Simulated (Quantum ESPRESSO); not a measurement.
# Monolayer H-MoS2: surface electronic structure, part 5 of 9

Wanted: the bands by layer, the work function or ionisation potential, and valence spectra of monolayer H-MoS2.

What experiments report for this system:
- Band energy, valence band maximum at K above that at Gamma: 0.16 eV (scanning tunnelling spectroscopy; monolayer grown on HOPG; 77 K; Difference of STS thresholds assigned to K and Gamma; monolayer on graphite). “Determination of band alignment in the single-layer MoS2/WSe2 heterojunction”, 2015, pmc:4518320.
- Spin–orbit splitting, valence band splitting at K: 144 meV (ARPES, EDC fit, hv=31 eV; MBE-grown epitaxial monolayer islands on graphene/Ir(111); 20 K; From a fit to the energy distribution curve at K; supported on graphene/Ir(111)). “Narrow photoluminescence peak of epitaxial MoS2 on graphene/Ir(111)”, 2018, arxiv:1809.01886.
- Spin–orbit splitting, valence band splitting at K: 145 meV (ARPES; epitaxial monolayer on gold; Literature value cited from ref. 46; epitaxial monolayer on gold, substrate interaction possible). Quoted in “Excitons, trions and Rydberg states in monolayer MoS2 revealed by low temperature photocurrent spectroscopy”, 2020, arxiv:2004.02526.

Quantum ESPRESSO 7.5; DFT, PBE, plane waves, ultrasoft GBRV pseudopotentials, scalar-relativistic (the session's first sound run).

So far, gap on the k-mesh (eV): step 2 (the crystal that the slab is cut from: self-consistent run) 0.956.

## (6) Self-consistent run

The self-consistent run comes first.

scf.in reads:

```
&control
  calculation = 'scf'
  prefix = 'pes'
  outdir = './tmp'
  pseudo_dir = './pp'
  tprnfor = .true.
/
&system
  ibrav = 0
  nat = 3
  ntyp = 2
  ecutwfc = 40.0
  ecutrho = 200.0
  occupations = 'smearing'
  nbnd = 21
  smearing = 'fd'
  degauss = 0.00147
/
&electrons
  conv_thr = 3e-09
  mixing_beta = 0.3
  electron_maxstep = 120
  mixing_mode = 'local-TF'
/
ATOMIC_SPECIES
S 32.0600 s_pbe_v1.4.uspp.F.UPF
Mo 95.9500 mo_pbe_v1.uspp.F.UPF
CELL_PARAMETERS angstrom
 3.152601260 0.000000000 0.000000000
 -1.576300630 2.730232780 0.000000000
 0.000000000 0.000000000 18.081150000
ATOMIC_POSITIONS crystal
S 0.000000000 0.000000000 0.586607180
Mo 0.666666670 0.333333330 0.499942170
S 0.000000000 0.000000000 0.413280580
K_POINTS automatic
12 12 1 0 0 0
```

Command:

```bash
$ OMP_NUM_THREADS=1 mpirun -n 8 pw.x -nk 8 -in scf.in > scf.out
```

The log of the run:

```text
[banner, memory and clock lines left out]
Program PWSCF v.7.5 starts

          URL

     Message from routine setup:
     using ibrav=0 with symmetry is DISCOURAGED, use correct ibrav instead

     G-vector sticks info

     bravais-lattice index     =            0
     lattice parameter (alat)  =       5.9576  a.u.
     unit-cell volume          =    1050.2468 (a.u.)^3
     number of atoms/cell      =            3
     number of atomic types    =            2
     number of electrons       =        26.00
     number of Kohn-Sham states=           21
     kinetic-energy cutoff     =      40.0000  Ry
     charge density cutoff     =     200.0000  Ry
     scf convergence threshold =      3.0E-09
     mixing beta               =       0.3000
     number of iterations used =            8  local-TF  mixing
     Exchange-correlation= SLA  PW   PBE  PBE
                           (   1   4   3   4   0   0   0)

     celldm(1)=   5.957553  celldm(2)=   0.000000  celldm(3)=   0.000000
     celldm(4)=   0.000000  celldm(5)=   0.000000  celldm(6)=   0.000000

     crystal axes: (cart. coord. in units of alat)
               a(1) = (   1.000000   0.000000   0.000000 )
               a(2) = (  -0.500000   0.866025   0.000000 )
               a(3) = (   0.000000   0.000000   5.735311 )

     reciprocal axes: (cart. coord. in units 2 pi/alat)
               b(1) = (  1.000000  0.577350 -0.000000 )
               b(2) = (  0.000000  1.154701  0.000000 )
               b(3) = (  0.000000 -0.000000  0.174358 )

     PseudoPot. # 1 for S  read from file:
     ./pp/s_pbe_v1.4.uspp.F.UPF
     Pseudo is Ultrasoft + core correction, Zval =  6.0
     Generated by new atomic code, or converted to UPF format
     Using radial grid of  907 points,  6 beta functions with:
                l(1) =   0
                l(2) =   0
                l(3) =   1
                l(4) =   1
                l(5) =   2
                l(6) =   2
     Q(r) pseudized with  8 coefficients,  rinner =    1.300   1.300   1.300
                                                       1.300   1.300

     PseudoPot. # 2 for Mo read from file:
     ./pp/mo_pbe_v1.uspp.F.UPF
     Pseudo is Ultrasoft + core correction, Zval = 14.0
     Generated by new atomic code, or converted to UPF format
     Using radial grid of  889 points,  6 beta functions with:
                l(1) =   0
                l(2) =   0
                l(3) =   1
                l(4) =   1
                l(5) =   2
                l(6) =   2
     Q(r) pseudized with  6 coefficients,  rinner =    1.000   1.000   1.000
                                                       1.000   1.000

     atomic species   valence    mass     pseudopotential
     S                 6.00    32.06000     S ( 1.00)
     Mo               14.00    95.95000     Mo( 1.00)

      6 Sym. Ops. (no inversion) found

   Cartesian axes

     site n.     atom                  positions (alat units)
         1        S      tau(   1) = (   0.0000000   0.0000000   3.3643749  )
         2        Mo     tau(   2) = (   0.5000000   0.2886751   2.8673240  )
         3        S      tau(   3) = (   0.0000000   0.0000000   2.3702928  )

     number of k points=    19  Fermi-Dirac smearing, width (Ry)=  0.0015
                       cart. coord. in units 2pi/alat
        k(    1) = (   0.0000000   0.0000000   0.0000000), wk =   0.0138889
        k(    2) = (   0.0000000   0.0962250   0.0000000), wk =   0.0833333
        k(    3) = (   0.0000000   0.1924501   0.0000000), wk =   0.0833333
        k(    4) = (   0.0000000   0.2886751   0.0000000), wk =   0.0833333
        k(    5) = (   0.0000000   0.3849002   0.0000000), wk =   0.0833333
        k(    6) = (   0.0000000   0.4811252   0.0000000), wk =   0.0833333
        k(    7) = (   0.0000000  -0.5773503   0.0000000), wk =   0.0416667
        k(    8) = (   0.0833333   0.1443376   0.0000000), wk =   0.0833333
        k(    9) = (   0.0833333   0.2405626   0.0000000), wk =   0.1666667
        k(   10) = (   0.0833333   0.3367877   0.0000000), wk =   0.1666667
        k(   11) = (   0.0833333   0.4330127   0.0000000), wk =   0.1666667
        k(   12) = (   0.0833333   0.5292377   0.0000000), wk =   0.1666667
        k(   13) = (   0.1666667   0.2886751   0.0000000), wk =   0.0833333
        k(   14) = (   0.1666667   0.3849002   0.0000000), wk =   0.1666667
        k(   15) = (   0.1666667   0.4811252   0.0000000), wk =   0.1666667
        k(   16) = (   0.1666667   0.5773503   0.0000000), wk =   0.0833333
        k(   17) = (   0.2500000   0.4330127   0.0000000), wk =   0.0833333
        k(   18) = (   0.2500000   0.5292377   0.0000000), wk =   0.1666667
        k(   19) = (   0.3333333   0.5773503   0.0000000), wk =   0.0277778

     Dense  grid:    50319 G-vectors     FFT dimensions: (  27,  27, 160)

     Smooth grid:    35723 G-vectors     FFT dimensions: (  24,  24, 144)

     Initial potential from superposition of free atoms

     starting charge      25.9989, renormalised to      26.0000

     negative rho (up, down):  2.424E-03 0.000E+00
     Starting wfcs are   21 randomized atomic wfcs

     per-process dynamical memory:    50.8 Mb

     Self-consistent Calculation

     iteration #  1     ecut=    40.00 Ry     beta= 0.30
     Davidson diagonalization with overlap
     ethr =  1.00E-02,  avg # of iterations =  6.3

     Threshold (ethr) on eigenvalues was too large:
     Diagonalizing with lowered threshold

     Davidson diagonalization with overlap
     ethr =  4.14E-04,  avg # of iterations =  3.9

     negative rho (up, down):  1.348E-03 0.000E+00

     total energy              =    -187.75392713 Ry
     estimated scf accuracy    <       0.12406929 Ry

     iteration #  2     ecut=    40.00 Ry     beta= 0.30
     Davidson diagonalization with overlap
     ethr =  4.77E-04,  avg # of iterations =  1.1

     negative rho (up, down):  7.969E-05 0.000E+00

     total energy              =    -187.71600783 Ry
     estimated scf accuracy    <       0.08938131 Ry

     iteration #  3     ecut=    40.00 Ry     beta= 0.30
     Davidson diagonalization with overlap
     ethr =  3.44E-04,  avg # of iterations =  2.9

     negative rho (up, down):  8.493E-05 0.000E+00

     total energy              =    -187.73176961 Ry
     estimated scf accuracy    <       0.01031200 Ry

     iteration #  4     ecut=    40.00 Ry     beta= 0.30
     Davidson diagonalization with overlap
     ethr =  3.97E-05,  avg # of iterations =  4.5

     negative rho (up, down):  4.347E-05 0.000E+00

     total energy              =    -187.73181898 Ry
[...]
estimated scf accuracy    <       0.00095976 Ry

     iteration #  8     ecut=    40.00 Ry     beta= 0.30
     Davidson diagonalization with overlap
     ethr =  3.69E-06,  avg # of iterations =  7.8

     negative rho (up, down):  2.460E-03 0.000E+00

     total energy              =    -187.73099383 Ry
     estimated scf accuracy    <       0.00050932 Ry

     iteration #  9     ecut=    40.00 Ry     beta= 0.30
     Davidson diagonalization with overlap
     ethr =  1.96E-06,  avg # of iterations =  2.8

     negative rho (up, down):  3.181E-03 0.000E+00

     total energy              =    -187.73104769 Ry
     estimated scf accuracy    <       0.00017015 Ry

     iteration # 10     ecut=    40.00 Ry     beta= 0.30
     Davidson diagonalization with overlap
     ethr =  6.54E-07,  avg # of iterations =  4.8

     negative rho (up, down):  2.560E-03 0.000E+00

     total energy              =    -187.73109789 Ry
     estimated scf accuracy    <       0.00006994 Ry

     iteration # 11     ecut=    40.00 Ry     beta= 0.30
     Davidson diagonalization with overlap
     ethr =  2.69E-07,  avg # of iterations =  1.4

     negative rho (up, down):  2.506E-03 0.000E+00

     total energy              =    -187.73109036 Ry
     estimated scf accuracy    <       0.00002354 Ry

     iteration # 12     ecut=    40.00 Ry     beta= 0.30
     Davidson diagonalization with overlap
     ethr =  9.06E-08,  avg # of iterations =  2.1

     negative rho (up, down):  2.478E-03 0.000E+00

     total energy              =    -187.73109536 Ry
     estimated scf accuracy    <       0.00000014 Ry

     iteration # 13     ecut=    40.00 Ry     beta= 0.30
     Davidson diagonalization with overlap
     ethr =  5.21E-10,  avg # of iterations =  4.9

     negative rho (up, down):  2.469E-03 0.000E+00

     total energy              =    -187.73109557 Ry
     estimated scf accuracy    <       0.00000006 Ry

     iteration # 14     ecut=    40.00 Ry     beta= 0.30
     Davidson diagonalization with overlap
     ethr =  2.16E-10,  avg # of iterations =  1.6

     negative rho (up, down):  2.467E-03 0.000E+00

     total energy              =    -187.73109558 Ry
     estimated scf accuracy    <       0.00000001 Ry

     iteration # 15     ecut=    40.00 Ry     beta= 0.30
     Davidson diagonalization with overlap
     ethr =  4.31E-11,  avg # of iterations =  3.1

     negative rho (up, down):  2.467E-03 0.000E+00

     total energy              =    -187.73109557 Ry
     estimated scf accuracy    <       0.00000003 Ry

     iteration # 16     ecut=    40.00 Ry     beta= 0.30
     Davidson diagonalization with overlap
     ethr =  4.31E-11,  avg # of iterations =  2.3

     negative rho (up, down):  2.467E-03 0.000E+00

     End of self-consistent calculation

          k = 0.0000 0.0000 0.0000 (  4395 PWs)   bands (ev):

   -61.1938 -35.3461 -35.1056 -35.1056 -14.5091 -13.1991  -6.0225  -2.9089
    -2.9089  -2.1918  -1.7839  -1.7839  -0.4171   2.5081   2.5081   2.7463
     2.7464   4.6319   5.0216   5.6256   6.1959

          k = 0.0000 0.0962 0.0000 (  4421 PWs)   bands (ev):

   -61.1909 -35.3406 -35.1338 -35.1120 -14.4027 -13.1547  -5.9013  -3.1446
    -2.7979  -2.6431  -1.9528  -1.4978  -0.4602   2.3694   2.4481   2.6267
     2.6914   4.7871   5.1612   5.8426   6.6191

          k = 0.0000 0.1925 0.0000 (  4453 PWs)   bands (ev):

   -61.1832 -35.3254 -35.2099 -35.1294 -14.0997 -13.0285  -5.5966  -3.6844
    -3.2932  -2.4885  -2.3497  -1.4273  -0.6738   1.9759   2.3106   2.3506
     3.1082   5.2076   5.5692   6.2739   7.6696

          k = 0.0000 0.2887 0.0000 (  4462 PWs)   bands (ev):

   -61.1726 -35.3125 -35.3047 -35.1530 -13.6502 -12.8427  -5.3778  -4.1453
    -3.9615  -2.7934  -2.0565  -1.6921  -1.0940   1.8329   2.0827   2.6352
     3.5333   5.8658   6.2132   6.8454   8.1037

          k = 0.0000 0.3849 0.0000 (  4486 PWs)   bands (ev):

   -61.1621 -35.4135 -35.2839 -35.1765 -13.1438 -12.6380  -5.6291  -4.5827
    -4.2500  -3.1662  -2.0063  -1.6283  -1.3360   1.9525   2.0221   3.1211
     3.8365   6.6892   6.9764   7.4540   7.6527

          k = 0.0000 0.4811 0.0000 (  4482 PWs)   bands (ev):

   -61.1543 -35.4865 -35.2686 -35.1936 -12.7200 -12.4729  -6.0196  -5.0390
    -4.3631  -3.4079  -2.2045  -1.3367  -1.1510   1.9760   2.3376   3.4700
     3.9985   6.3808   7.4065   7.5644   8.4389

          k = 0.0000-0.5774 0.0000 (  4480 PWs)   bands (ev):

   -61.1514 -35.5130 -35.2630 -35.1998 -12.5492 -12.4085  -6.1880  -5.2083
    -4.4456  -3.4912  -2.2679  -1.2393  -0.9782   2.0189   2.5200   3.5780
     4.0471   5.8553   7.5334   7.9206   8.6215

          k = 0.0833 0.1443 0.0000 (  4450 PWs)   bands (ev):

   -61.1857 -35.3303 -35.1845 -35.1253 -14.1978 -13.0692  -5.6844  -3.5249
    -3.0750  -2.5962  -2.3479  -1.3112  -0.5887   2.0854   2.2231   2.4135
     3.0316   5.0726   5.4357   6.1519   7.4020

          k = 0.0833 0.2406 0.0000 (  4470 PWs)   bands (ev):

[...]
3.4989   5.6145   5.9670   6.6605   7.9815

          k = 0.0833 0.3368 0.0000 (  4479 PWs)   bands (ev):

[...]
3.8571   6.3817   6.7026   7.3128   8.1940

          k = 0.0833 0.4330 0.0000 (  4490 PWs)   bands (ev):

[...]
3.9895   6.9387   7.4454   7.4618   8.1052

          k = 0.0833 0.5292 0.0000 (  4505 PWs)   bands (ev):

[...]
3.8783   6.1072   7.9469   8.1039   8.6551

          k = 0.1667 0.2887 0.0000 (  4482 PWs)   bands (ev):

[...]
3.9219   6.2746   6.6044   7.2669   8.6402

          k = 0.1667 0.3849 0.0000 (  4487 PWs)   bands (ev):

[...]
4.1501   7.0965   7.4119   7.8130   8.1026

          k = 0.1667 0.4811 0.0000 (  4503 PWs)   bands (ev):

[...]
4.1806   6.7172   8.1962   8.2359   8.8994

          k = 0.1667 0.5774 0.0000 (  4534 PWs)   bands (ev):

   -61.1490 -35.4798 -35.2639 -35.2582 -12.4226 -12.3294  -5.7893  -5.4913
    -4.3179  -3.5014  -2.6863  -2.2687  -0.6344   1.9017   2.8048   3.1815
     4.1486   6.2400   8.7802   8.8219   9.1261

          k = 0.2500 0.4330 0.0000 (  4508 PWs)   bands (ev):

   -61.1514 -35.4381 -35.2777 -35.2631 -12.5794 -12.3851  -5.5098  -5.3183
    -3.9442  -3.6208  -3.2707  -1.9984  -0.8407   1.8927   2.5951   2.7830
     4.3610   7.2207   7.9835   8.2369   8.6327

          k = 0.2500 0.5292 0.0000 (  4531 PWs)   bands (ev):

   -61.1476 -35.4431 -35.3184 -35.2555 -12.3495 -12.2810  -5.6729  -5.3869
    -4.1827  -3.5588  -3.4164  -2.3446  -0.5264   1.6812   2.8106   3.0388
     4.5101   6.7210   7.8921   8.9367   9.4962

          k = 0.3333 0.5774 0.0000 (  4548 PWs)   bands (ev):

   -61.1461 -35.4124 -35.3663 -35.2527 -12.2666 -12.2374  -5.8232  -4.9881
    -4.4557  -3.8918  -3.2543  -2.5394  -0.3344   1.4472   2.7042   3.2879
     4.6796   6.9647   7.2541   9.2528  10.1315

     the Fermi energy is     0.2451 ev

!    total energy              =    -187.73109558 Ry
     estimated scf accuracy    <          1.2E-10 Ry
     smearing contrib. (-TS)   =      -0.00000000 Ry
     internal energy E=F+TS    =    -187.73109558 Ry

     The total energy is F=E-TS. E is the sum of the following terms:
     one-electron contribution =    -975.54783046 Ry
     hartree contribution      =     488.78552741 Ry
     xc contribution           =     -36.31006560 Ry
     ewald contribution        =     335.34127307 Ry

     convergence has been achieved in  16 iterations

     negative rho (up, down):  2.467E-03 0.000E+00

     Forces acting on atoms (cartesian axes, Ry/au):

     atom    1 type  1   force =     0.00000000    0.00000000    0.00403076
     atom    2 type  2   force =     0.00000000    0.00000000    0.00004235
     atom    3 type  1   force =     0.00000000   -0.00000000   -0.00407312

     Total force =     0.005731     Total SCF correction =     0.000017

     XML data file, charge density, pseudopotentials, collected wavefunctions

                                        0.00s GPU  (     212 calls)
```

Run time: 24 s. Hardware: 8 MPI ranks of Arm Neoverse N1, shared host; 3.1 min of CPU time.

This step gave:

| Property | Result |
| --- | --- |
| free energy | -2554.2117 eV |

## (7) Planar potential and vacuum level

pp.x writes the bare plus Hartree potential and average.x takes its planar mean, whose flat part in the vacuum is the vacuum level.

pp.in reads:

```
&inputpp
  prefix = 'pes'
  outdir = './tmp'
  filplot = 'v.dat'
  plot_num = 11
/
```

average.in reads:

```
1
v.dat
1.0
400
3
3.779
```

Command:

```bash
$ OMP_NUM_THREADS=1 pp.x -in pp.in > pp.out
$ OMP_NUM_THREADS=1 average.x < average.in > average.out
```

The log of the run:

```text
[banner, memory and clock lines left out]
Program POST-PROC v.7.5 starts

          URL

     ./tmp/pes.save/

     IMPORTANT: XC functional enforced from input :
     Exchange-correlation= PBE
                           (   1   4   3   4   0   0   0)
     Any further DFT definition will be discarded
     Please, verify this is what you really want

     G-vector sticks info

     negative rho (up, down):  2.467E-03 0.000E+00

     Calling punch_plot, plot_num =  11
     Writing data to file  v.dat
     Message from routine chdens:
     namelist plot not found or invalid, exiting
```

Elapsed: 2.4 s, on 1 MPI rank.

Numbers from this step:

- ionisation potential, upper face: 5.921 eV
- upper vacuum level less the lowest empty level (Kohn–Sham affinity): 4.139 eV
- ionisation potential, lower face: 5.921 eV

From the valence-band maximum. Table of planar mean, electrostatic potential by z:

| z (Å) | planar mean, electrostatic potential (eV) |
| --- | --- |
| 0 | 5.92 |
| 1 | 5.92 |
| 2 | 5.92 |
| 3 | 5.92 |
| 4 | 5.92 |
| 5 | 5.90 |
| 6 | 5.42 |
| 7 | -5.03 |
| 8 | -7.01 |
| 9 | -27.5 |
| 10 | -6.08 |
| 11 | -7.16 |
| 12 | 5.28 |
| 13 | 5.89 |
| 14 | 5.92 |
| 15 | 5.92 |
| 16 | 5.92 |
| 17 | 5.92 |
| 18 | 5.92 |

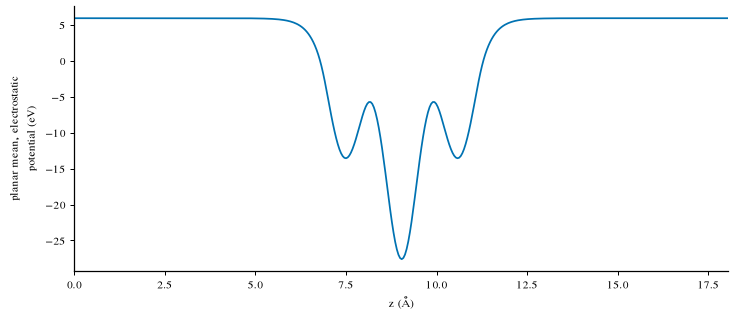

Planar mean, electrostatic potential against z.

(Continued in part 6 of 9.)

[Logs are printed without paths, hosts, clocks, repeated set-up lines and the standing remarks that a program may print on its own settings, such as how far it seeks lower states.]

[Hosts, paths, dates, database ids (printed as entryN), source tags and the programs' standing remarks are cut or masked in the printed files.]

[Maps of the electrostatic potential energy from the unnamed code leave out the sawtooth potential of an applied field or a dipole correction, so their vacuum need not be flat; work functions include it.]
